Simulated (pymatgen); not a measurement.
# Two forms of Na₃InF₆ told apart by their powder lines

Na₃InF₆ is shown here in two structures: cubic Fm3̄m with a = 8.570 Å, and monoclinic P2₁/c with a = 5.564 Å, b = 5.829 Å, c = 9.702 Å and β = 123.4°; both cells were computed by DFT. Both patterns are computed, not measured: kinematic X-ray intensities for X-rays of 1 Å from 0° to 25°, with B factors of 0.4 to 0.7 Å² and neutral spherical atoms. Lines under 1 % of the strongest are left out.

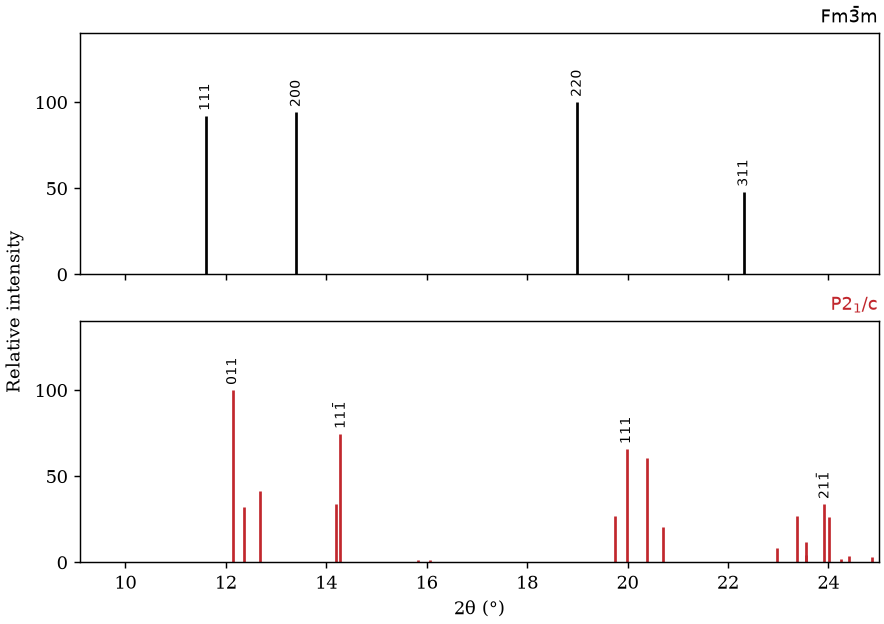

A line at 19.00° (100 %) points to Fm3̄m: P2₁/c has none within 0.6° of it. A line at 14.28° (74 %) points to P2₁/c: Fm3̄m has none within 0.6° of it. The Fm3̄m form takes 15.7 Å³ an atom, the P2₁/c form 13.1 Å³. The simulation doesn't tell which of the two is stable.

Run times and hardware (pymatgen, X-ray powder pattern, Na3InF6): 2 runs, 1.3 to 1.6 s each, on 1 thread of Arm Neoverse V2, shared host.
